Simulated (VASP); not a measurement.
# MnS (Rambergite): magnetic orders, part 2 of 5

Is MnS (Rambergite) a ferromagnet or an antiferromagnet at this level? The start is a cell from a database of measured crystal structures.

VASP 6.6.1, plane waves and PAW; the level of theory is named at each step.

Still holding for the runs below: The magnetic state follows from one typed start and may not be the lowest.

So far, largest spin moment in the PAW sphere (μB): step 2 (magnetic order, 4 atoms, start order ferro) 4.57.

The database entry behind the starting cell differs from later determinations by our own check (about 0.3 % short against later determinations), so it need not match the best structure at ambient conditions.

## (3) Magnetic order, 8 atoms, start order antiferro q=(0,1/2,0)

This step: PBEsol, DFT+U (Mn d 4 eV), spin-polarised, from moments of both signs; plane waves and PAW (Mn_pv, S) (VASP 6.6.1).

System of this step: MnS (Rambergite). Symmetry: P6_3mc, No. 186, hexagonal system. Conventional cell: a = 3.976 Å, b = 3.976 Å, c = 6.432 Å, α = 90.00°, β = 90.00°, γ = 120.00°. Nearest to Mn lie 4 S at 2.41 to 2.48 Å. Nearest to S lie 4 Mn at 2.41 to 2.48 Å. Farther neighbours and most contacts between anions are not listed.

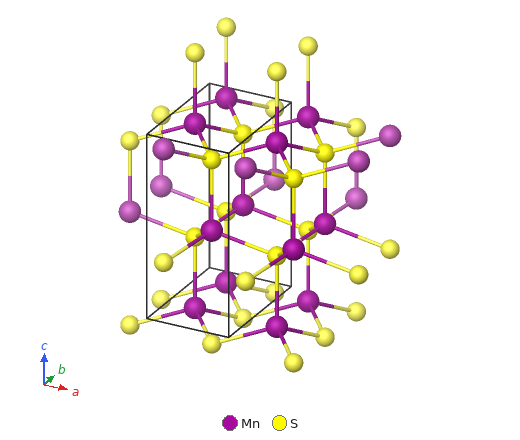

The cell of this step (manganese purple, sulfur yellow). 2×1×1 cells are drawn. Some periodic images of atoms are drawn too.

The input, INCAR:

```
SYSTEM = MnS
PREC = Accurate
ENCUT = 350
EDIFF = 1E-06
NELM = 150
ISMEAR = -1
SIGMA = 0.1
LREAL = .FALSE.
ALGO = Normal
GGA = PS
NBANDS = 52
ISPIN = 2
MAGMOM = 4.5 -4.5 -4.5 4.5 0 0 0 0
LDAU = .TRUE.
LDAUTYPE = 2
LDAUL = 2 -1
LDAUU = 4 0
LDAUJ = 0 0
LDAUPRINT = 1
LASPH = .TRUE.
LMAXMIX = 4
LORBIT = 11
LWAVE = .FALSE.
LCHARG = .TRUE.
KPAR = 4
AMIX = 0.2
BMIX = 1E-04
AMIX_MAG = 0.8
BMIX_MAG = 1E-04
```

The input, POSCAR:

```
MnS
1.0
    3.9760000000      0.0000000000      0.0000000000
   -3.9760000000      6.8866340108      0.0000000000
    0.0000000000      0.0000000000      6.4320000000
Mn S
4 4
Direct
    0.3333333333      0.3333333334      0.0000000000
    0.3333333333      0.8333333333      0.0000000000
    0.6666666667      0.1666666666      0.5000000000
    0.6666666667      0.6666666666      0.5000000000
    0.3333333333      0.3333333334      0.3850000000
    0.3333333333      0.8333333333      0.3850000000
    0.6666666667      0.1666666666      0.8850000000
    0.6666666667      0.6666666666      0.8850000000
```

The input, KPOINTS:

```
Automatic mesh
0
Gamma
10 5 6
0 0 0
```

PAW data sets: Mn_pv and S (PBE family, release 64).

Command:

```bash
> mpirun -np 4 vasp_std
```

Log:

```text
[banner, memory and clock lines left out]
running    4 mpi-ranks, on    1 nodes
 distrk:  each k-point on    1 cores,    4 groups
 distr:  one band on    1 cores,    1 groups

 POSCAR found type information on POSCAR MnS
 POSCAR found :  2 types and       8 ions
 [... a notice as in an earlier step ...]

 LDA part: xc-table for (Slater+PW92), standard interpolation
 POSCAR, INCAR and KPOINTS ok, starting setup
 FFT: planning ... GRIDC
 FFT: planning ... GRID_SOFT
 FFT: planning ... GRID
 WAVECAR not read
 entering main loop
       N       E                     dE             d eps       ncg     rms          rms(c)
DAV:   1     0.694240144588E+03    0.69424E+03   -0.34237E+04 17392   0.116E+03
DAV:   2     0.144175117204E+02   -0.67982E+03   -0.64577E+03 15552   0.367E+02
DAV:   3    -0.516489409800E+02   -0.66066E+02   -0.64853E+02 18284   0.118E+02
DAV:   4    -0.540964575447E+02   -0.24475E+01   -0.24375E+01 18224   0.219E+01
DAV:   5    -0.541441504711E+02   -0.47693E-01   -0.47669E-01 17988   0.360E+00    0.198E+01
DAV:   6    -0.546998546550E+02   -0.55570E+00   -0.14162E+01 18272   0.273E+01    0.189E+01
DAV:   7    -0.547465578184E+02   -0.46703E-01   -0.49693E+00 18764   0.141E+01    0.171E+01
DAV:   8    -0.547304742746E+02    0.16084E-01   -0.13955E+00 16920   0.529E+00    0.101E+01
DAV:   9    -0.547177373047E+02    0.12737E-01   -0.78780E-02 18252   0.313E+00    0.684E+00
DAV:  10    -0.547144535470E+02    0.32838E-02   -0.94491E-02 18296   0.143E+00    0.137E+00
DAV:  11    -0.547090063001E+02    0.54472E-02   -0.26330E-02 19492   0.154E+00    0.493E-01
DAV:  12    -0.547095311464E+02   -0.52485E-03   -0.13636E-02 15780   0.764E-01    0.340E-01
DAV:  13    -0.547097641124E+02   -0.23297E-03   -0.24091E-03 19836   0.421E-01    0.362E-01
DAV:  14    -0.547096751658E+02    0.88947E-04   -0.56966E-04 17560   0.249E-01    0.111E-01
DAV:  15    -0.547096730570E+02    0.21088E-05   -0.50146E-04 20160   0.139E-01    0.456E-02
DAV:  16    -0.547096677483E+02    0.53087E-05   -0.42682E-05 18188   0.316E-02    0.122E-02
DAV:  17    -0.547096676606E+02    0.87741E-07   -0.25546E-06 15096   0.142E-02
   1 F= -.54709668E+02 E0= -.54709667E+02  d E =-.461465E-06  mag=     0.0000
```

It took 84 s on 4 MPI ranks of Intel Xeon 6975P-C (Granite Rapids), shared host; peak memory 2.3 GiB.

Parts of OUTCAR (step 3):

```text
  LATTYP: Found a simple orthorhombic cell.
 ALAT       =     3.9760000000
 B/A-ratio  =     1.6177062374
 C/A-ratio  =     1.7320508075

 Subroutine GETGRP returns: Found  4 space group operations
 (whereof  2 operations were pure point group operations)

The static configuration has the point symmetry C_1h.
 The point group associated with its full space group is C_2v.

 Found     72 irreducible k-points:

   k-points           NKPTS =     72   k-points in BZ     NKDIM =     72   number of bands    NBANDS=     52

   dimension x,y,z NGX =    24 NGY =   50 NGZ =   40
   dimension x,y,z NGXF=    48 NGYF=  100 NGZF=   80

   ENCUT  =  350.0 eV  25.72 Ry    5.07 a.u.   6.07 12.13  9.81*2*pi/ulx,y,z

   NELECT =      76.0000    total number of electrons

atom =   1  type =  1  l = 2

 onsite density matrix

spin component  1

  0.9324  0.0000 -0.0000  0.0017  0.0000
  0.0000  0.9307 -0.0003 -0.0000  0.0001
 -0.0000 -0.0003  0.9354 -0.0000  0.0005
  0.0017 -0.0000 -0.0000  0.9309  0.0000
  0.0000  0.0001  0.0005  0.0000  0.9309

spin component  2

  0.0557  0.0000  0.0000  0.0196 -0.0000
  0.0000  0.0342  0.0007  0.0000  0.0225
  0.0000  0.0007  0.0656  0.0000 -0.0009
  0.0196  0.0000  0.0000  0.0346  0.0000
 -0.0000  0.0225 -0.0009  0.0000  0.0574

 occupancies and eigenvectors

  o =  0.0204  v =  0.0000  0.0000  0.0000  0.0000  0.0000  0.0000  0.8535 -0.0241 -0.0000 -0.5205      0.0000  0.0000  0.0000  0.0000  0.0000  0.0000  0.0000  0.0000  0.0000  0.0000
  o =  0.0229  v =  0.0000  0.0000  0.0000  0.0000  0.0000 -0.5137  0.0000  0.0000  0.8579 -0.0000      0.0000  0.0000  0.0000  0.0000  0.0000  0.0000  0.0000  0.0000  0.0000  0.0000
  o =  0.0656  v =  0.0000  0.0000  0.0000  0.0000  0.0000  0.0000 -0.0624 -0.9965  0.0000 -0.0562      0.0000  0.0000  0.0000  0.0000  0.0000  0.0000  0.0000  0.0000  0.0000  0.0000
  o =  0.0674  v =  0.0000  0.0000  0.0000  0.0000  0.0000 -0.8579  0.0000 -0.0000 -0.5137  0.0000      0.0000  0.0000  0.0000  0.0000  0.0000  0.0000  0.0000  0.0000  0.0000  0.0000
  o =  0.0711  v =  0.0000  0.0000  0.0000  0.0000  0.0000  0.0000 -0.5173  0.0805 -0.0000 -0.8520      0.0000  0.0000  0.0000  0.0000  0.0000  0.0000  0.0000  0.0000  0.0000  0.0000
  o =  0.9298  v = -0.5491  0.0000 -0.0000  0.8358  0.0000  0.0000  0.0000  0.0000  0.0000  0.0000      0.0000  0.0000  0.0000  0.0000  0.0000  0.0000  0.0000  0.0000  0.0000  0.0000
  o =  0.9306  v =  0.0000 -0.8677 -0.0992 -0.0000  0.4871  0.0000  0.0000  0.0000  0.0000  0.0000      0.0000  0.0000  0.0000  0.0000  0.0000  0.0000  0.0000  0.0000  0.0000  0.0000
  o =  0.9309  v =  0.0000  0.4943 -0.0682 -0.0000  0.8666  0.0000  0.0000  0.0000  0.0000  0.0000      0.0000  0.0000  0.0000  0.0000  0.0000  0.0000  0.0000  0.0000  0.0000  0.0000
  o =  0.9335  v = -0.8358  0.0000  0.0000 -0.5491 -0.0000  0.0000  0.0000  0.0000  0.0000  0.0000      0.0000  0.0000  0.0000  0.0000  0.0000  0.0000  0.0000  0.0000  0.0000  0.0000
  o =  0.9355  v =  0.0000 -0.0528  0.9927  0.0000  0.1082  0.0000  0.0000  0.0000  0.0000  0.0000      0.0000  0.0000  0.0000  0.0000  0.0000  0.0000  0.0000  0.0000  0.0000  0.0000

atom =   2  type =  1  l = 2

 onsite density matrix

spin component  1

  0.0557 -0.0000  0.0000  0.0196 -0.0000
 -0.0000  0.0342  0.0007  0.0000  0.0225
  0.0000  0.0007  0.0656  0.0000 -0.0009
  0.0196  0.0000  0.0000  0.0346  0.0000
 -0.0000  0.0225 -0.0009  0.0000  0.0574

spin component  2

  0.9324 -0.0000 -0.0000  0.0017  0.0000
 -0.0000  0.9307 -0.0003 -0.0000  0.0001
 -0.0000 -0.0003  0.9354 -0.0000  0.0005
  0.0017 -0.0000 -0.0000  0.9309 -0.0000
  0.0000  0.0001  0.0005 -0.0000  0.9309

 occupancies and eigenvectors

  o =  0.0204  v =  0.0000  0.8535 -0.0241 -0.0000 -0.5205  0.0000  0.0000  0.0000  0.0000  0.0000      0.0000  0.0000  0.0000  0.0000  0.0000  0.0000  0.0000  0.0000  0.0000  0.0000
  o =  0.0229  v =  0.5137  0.0000 -0.0000 -0.8579  0.0000  0.0000  0.0000  0.0000  0.0000  0.0000      0.0000  0.0000  0.0000  0.0000  0.0000  0.0000  0.0000  0.0000  0.0000  0.0000
  o =  0.0656  v =  0.0000 -0.0624 -0.9965  0.0000 -0.0562  0.0000  0.0000  0.0000  0.0000  0.0000      0.0000  0.0000  0.0000  0.0000  0.0000  0.0000  0.0000  0.0000  0.0000  0.0000
  o =  0.0674  v = -0.8579  0.0000 -0.0000 -0.5137  0.0000  0.0000  0.0000  0.0000  0.0000  0.0000      0.0000  0.0000  0.0000  0.0000  0.0000  0.0000  0.0000  0.0000  0.0000  0.0000
  o =  0.0711  v =  0.0000  0.5173 -0.0805  0.0000  0.8520  0.0000  0.0000  0.0000  0.0000  0.0000      0.0000  0.0000  0.0000  0.0000  0.0000  0.0000  0.0000  0.0000  0.0000  0.0000
  o =  0.9298  v =  0.0000  0.0000  0.0000  0.0000  0.0000  0.5491  0.0000  0.0000 -0.8358 -0.0000      0.0000  0.0000  0.0000  0.0000  0.0000  0.0000  0.0000  0.0000  0.0000  0.0000
  o =  0.9306  v =  0.0000  0.0000  0.0000  0.0000  0.0000  0.0000  0.8677  0.0992  0.0000 -0.4871      0.0000  0.0000  0.0000  0.0000  0.0000  0.0000  0.0000  0.0000  0.0000  0.0000
  o =  0.9309  v =  0.0000  0.0000  0.0000  0.0000  0.0000  0.0000 -0.4943  0.0682  0.0000 -0.8666      0.0000  0.0000  0.0000  0.0000  0.0000  0.0000  0.0000  0.0000  0.0000  0.0000
  o =  0.9335  v =  0.0000  0.0000  0.0000  0.0000  0.0000 -0.8358  0.0000  0.0000 -0.5491 -0.0000      0.0000  0.0000  0.0000  0.0000  0.0000  0.0000  0.0000  0.0000  0.0000  0.0000
[...]
o =  0.0229  v =  0.0000  0.0000  0.0000  0.0000  0.0000  0.5137  0.0000  0.0000  0.8579 -0.0000      0.0000  0.0000  0.0000  0.0000  0.0000  0.0000  0.0000  0.0000  0.0000  0.0000
  o =  0.0656  v =  0.0000  0.0000  0.0000  0.0000  0.0000  0.0000  0.0624 -0.9965  0.0000 -0.0562      0.0000  0.0000  0.0000  0.0000  0.0000  0.0000  0.0000  0.0000  0.0000  0.0000
  o =  0.0674  v =  0.0000  0.0000  0.0000  0.0000  0.0000 -0.8579  0.0000  0.0000  0.5137 -0.0000      0.0000  0.0000  0.0000  0.0000  0.0000  0.0000  0.0000  0.0000  0.0000  0.0000
  o =  0.0711  v =  0.0000  0.0000  0.0000  0.0000  0.0000  0.0000  0.5173  0.0805  0.0000 -0.8520      0.0000  0.0000  0.0000  0.0000  0.0000  0.0000  0.0000  0.0000  0.0000  0.0000
  o =  0.9298  v = -0.5491  0.0000  0.0000 -0.8358 -0.0000  0.0000  0.0000  0.0000  0.0000  0.0000      0.0000  0.0000  0.0000  0.0000  0.0000  0.0000  0.0000  0.0000  0.0000  0.0000
  o =  0.9306  v =  0.0000  0.8677 -0.0992 -0.0000  0.4871  0.0000  0.0000  0.0000  0.0000  0.0000      0.0000  0.0000  0.0000  0.0000  0.0000  0.0000  0.0000  0.0000  0.0000  0.0000
  o =  0.9309  v =  0.0000  0.4943  0.0682  0.0000 -0.8666  0.0000  0.0000  0.0000  0.0000  0.0000      0.0000  0.0000  0.0000  0.0000  0.0000  0.0000  0.0000  0.0000  0.0000  0.0000
  o =  0.9335  v = -0.8358  0.0000 -0.0000  0.5491  0.0000  0.0000  0.0000  0.0000  0.0000  0.0000      0.0000  0.0000  0.0000  0.0000  0.0000  0.0000  0.0000  0.0000  0.0000  0.0000
  o =  0.9355  v =  0.0000  0.0528  0.9927  0.0000  0.1082  0.0000  0.0000  0.0000  0.0000  0.0000      0.0000  0.0000  0.0000  0.0000  0.0000  0.0000  0.0000  0.0000  0.0000  0.0000

 E-fermi :   4.5161

 spin component 1
 k-point     1 :       0.0000    0.0000    0.0000
  band No.  band energies     occupation
    ...
     34       2.4215      1.00000
     35       2.7715      1.00000
     36       2.8557      1.00000
     37       2.9330      1.00000
     38       3.0096      1.00000
     39       5.7731      0.00000
     40       6.1563      0.00000
     41       6.6354      0.00000
     42       6.9223      0.00000
     43       6.9784      0.00000
    ...

 k-point     2 :       0.1000    0.0000    0.0000
  band No.  band energies     occupation
    ...
     34       2.2353      1.00000
     35       2.6449      1.00000
     36       2.6845      1.00000
     37       2.8147      1.00000
     38       2.8519      1.00000
     39       6.1339      0.00000
     40       6.2370      0.00000
     41       6.6890      0.00000
     42       6.8043      0.00000
     43       6.8220      0.00000
    ...

 k-point     3 :       0.2000    0.0000    0.0000
  band No.  band energies     occupation
    ...
     34       1.8636      1.00000
     35       2.2313      1.00000
     36       2.3381      1.00000
     37       2.7067      1.00000
     38       2.7176      1.00000
     39       6.2902      0.00000
     40       6.5601      0.00000
     41       6.6093      0.00000
     42       6.6803      0.00000
     43       6.8865      0.00000
    ...

 k-point     4 :       0.3000    0.0000    0.0000
  band No.  band energies     occupation
    ...
     34       1.7385      1.00000
     35       1.9632      1.00000
     36       2.0695      1.00000
     37       2.4968      1.00000
     38       2.6413      1.00000
     39       6.2376      0.00000
     40       6.4067      0.00000
     41       6.4613      0.00000
     42       6.5399      0.00000
     43       6.8465      0.00000
    ...

  Total        1.2794219      0.6115404     -1.2652223      0.0000000      0.0000000      0.0000000
  in kB       11.6392488      5.5633487    -11.5100712      0.0000000      0.0000000      0.0000000
  external PRESSURE =       1.8975088 kB  Pullay stress =       0.0000000 kB

  energy-cutoff  :      350.00
  volume of cell :      176.12
      direct lattice vectors                 reciprocal lattice vectors
     3.976000000  0.000000000  0.000000000     0.251509054  0.145208820  0.000000000
    -3.976000000  6.886634011  0.000000000     0.000000000  0.145208820  0.000000000
     0.000000000  0.000000000  6.432000000     0.000000000  0.000000000  0.155472637

 POSITION                                       TOTAL-FORCE (eV/Angst)
 -----------------------------------------------------------------------------------
     -0.00000      2.29554      0.00000         0.000000      0.008546      0.231287
     -1.98800      5.73886      0.00000         0.000000      0.008546      0.231287
      1.98800      1.14777      3.21600        -0.000000     -0.008546      0.231287
      0.00000      4.59109      3.21600        -0.000000     -0.008546      0.231287
     -0.00000      2.29554      2.47632         0.000000      0.032207     -0.231287
     -1.98800      5.73886      2.47632         0.000000      0.032207     -0.231287
      1.98800      1.14777      5.69232         0.000000     -0.032207     -0.231287
      0.00000      4.59109      5.69232         0.000000     -0.032207     -0.231287
 -----------------------------------------------------------------------------------
    total drift:                               -0.000001     -0.000003     -0.000514

  FREE ENERGIE OF THE ION-ELECTRON SYSTEM (eV)
  ---------------------------------------------------
  free  energy   TOTEN  =       -54.7096676606 eV

  energy  without entropy=      -54.7096671991  energy(sigma->0) =      -54.70966743

 total charge
# of ion       s       p       d       tot
------------------------------------------
    1        0.265   6.214   4.889  11.368
    2        0.265   6.214   4.889  11.368
    3        0.265   6.214   4.889  11.368
    4        0.265   6.214   4.889  11.368
    5        1.306   2.455   0.000   3.761
    6        1.306   2.455   0.000   3.761
    7        1.306   2.455   0.000   3.761
    8        1.306   2.455   0.000   3.761
--------------------------------------------------
tot          6.286  34.675  19.556  60.517

 magnetization (x)
# of ion       s       p       d       tot
------------------------------------------
    1        0.032   0.045   4.403   4.480
    2       -0.032  -0.045  -4.403  -4.480
    3       -0.032  -0.045  -4.403  -4.480
    4        0.032   0.045   4.403   4.480
    5        0.000   0.001   0.000   0.001
    6       -0.000  -0.001   0.000  -0.001
    7       -0.000  -0.001   0.000  -0.001
    8        0.000   0.001   0.000   0.001
--------------------------------------------------
tot          0.000   0.000   0.000   0.000

[... 6 further parts left out ...]
```

This step gave:

```yaml
electronic_cycles: 17
electrons: 76
free_energy_toten: -54.7097 eV
fermi_energy: 4.516 eV
gap_on_the_k_mesh: 2.681 eV
least_direct_gap_on_the_k_mesh: 2.764 eV
```

Spin moment in the PAW sphere by atom:

| atom | spin moment in the PAW sphere (μB) |
| --- | --- |
| Mn1 | 4.48 |
| Mn2 | -4.48 |
| Mn3 | -4.48 |
| Mn4 | 4.48 |
| S5 | 0.00 |
| S6 | 0.00 |
| S7 | 0.00 |
| S8 | 0.00 |

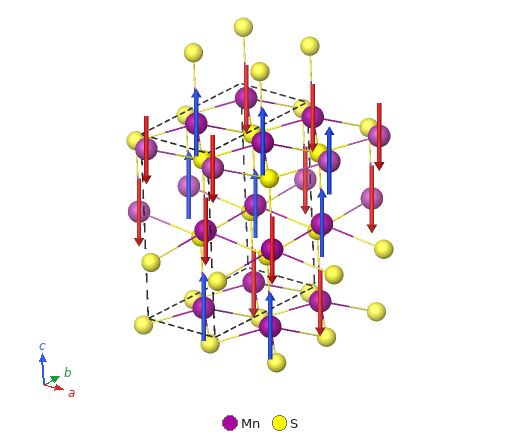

Spin moment in the PAW sphere as arrows, the longest 4.48 μB. Up and down stand for the sign. Arrows give size and sign along the axis of quantisation, drawn up and down the page. The two directions have two colours. 2×1×1 cells are drawn. Some periodic images of atoms are drawn too.

Force by atom:

| atom | x (eV/Å) | y (eV/Å) | z (eV/Å) | size |
| --- | --- | --- | --- | --- |
| Mn1 | 0.000 | 0.009 | 0.231 | 0.231 |
| Mn2 | 0.000 | 0.009 | 0.231 | 0.231 |
| Mn3 | 0.000 | -0.009 | 0.231 | 0.231 |
| Mn4 | 0.000 | -0.009 | 0.231 | 0.231 |
| S5 | 0.000 | 0.032 | -0.231 | 0.234 |
| S6 | 0.000 | 0.032 | -0.231 | 0.234 |
| S7 | 0.000 | -0.032 | -0.231 | 0.234 |
| S8 | 0.000 | -0.032 | -0.231 | 0.234 |

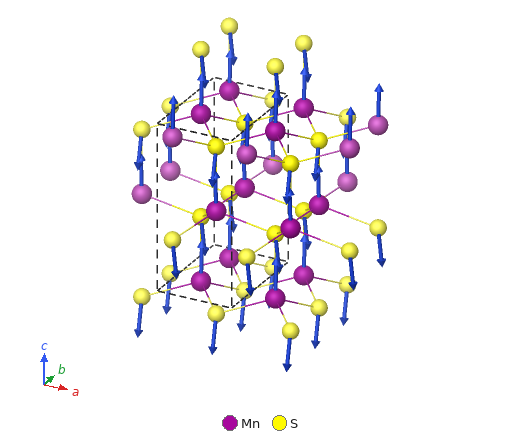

Force as arrows, the longest 0.234 eV/Å. 2×1×1 cells are drawn. Some periodic images of atoms are drawn too.

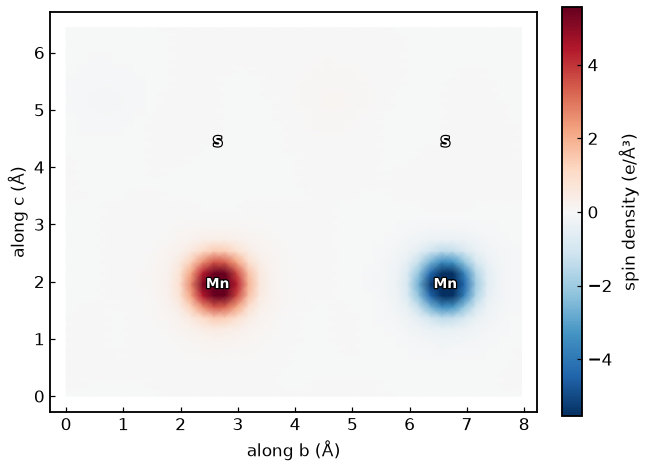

Spin density in the bc plane at fractional x = 0.333, with atoms of Mn and S within 0.2 Å of it. The map starts off the cell's origin, so that atoms lie inside it.

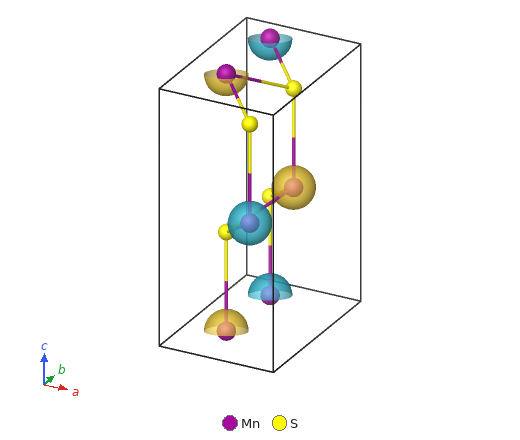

Surfaces of spin density = ±1.9 e/Å³, which hold about 50 % of the integral of its size. The two colours are the two signs.

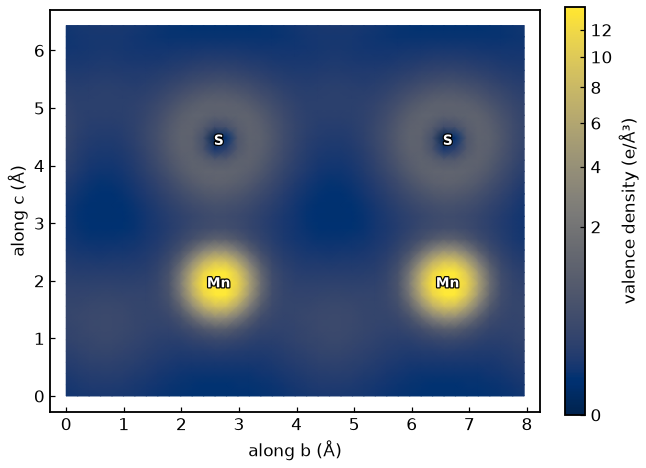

Valence density in the bc plane at fractional x = 0.333, with atoms of Mn and S within 0.2 Å of it. It is the smooth field of the valence electrons, not physical close to the nuclei. The map starts off the cell's origin, so that atoms lie inside it. The colour scale is stretched toward low values.

The largest moment at the end is 4.48 μB, and the moments of the cell sum to 0.00 μB.

(Part 2 of 5 ends here.)

[Lines on the potential files, build, host, timing and source positions are cut from VASP's logs without a mark.]

[Logs are printed without paths, hosts, clocks, repeated set-up lines and the standing remarks that a program may print on its own settings, such as how far it seeks lower states.]

[Hosts, paths, dates, database ids (printed as entryN), source tags and the programs' standing remarks are cut or masked in the printed files.]

[Runs that stopped without an error message from VASP are left out.]

[In band tables of VASP the shares of atoms and orbitals are scaled to a sum of 1 inside the atoms' spheres.]
